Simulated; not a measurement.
# Relaxation around an N vacancy in Al₂GaN₃

An N vacancy in Al₂GaN₃, a crystal with space group Cm: charge state +2, in a supercell of 23 atoms whose total spin moment was set to 1 μB. The atoms were relaxed with LDA.

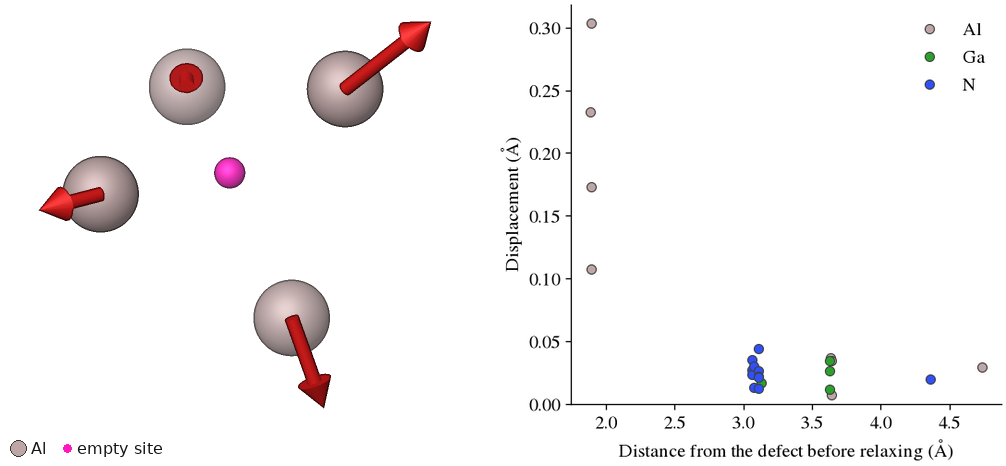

Left: the surroundings of the defect before relaxing, with arrows 5 times as long as the displacements. Right: how far each atom moves.

The nearest neighbours of the empty site are four Al. Their distance from it grows from 1.89 to 2.09 Å on average. They don't all do so alike: afterwards they lie between 2.00 and 2.20 Å away. The largest displacement is 0.30 Å; beyond 3.0 Å, half the shortest distance between a defect and its periodic image, no atom moves by more than 0.05 Å.

The run (relaxation of atoms, LDA, spin-polarised, Al8Ga4N11, 23 atoms, charge +2, k-mesh 1×1×1, cutoff 420 eV) took 6.1 s on 8 threads of Arm Neoverse V2, shared host.
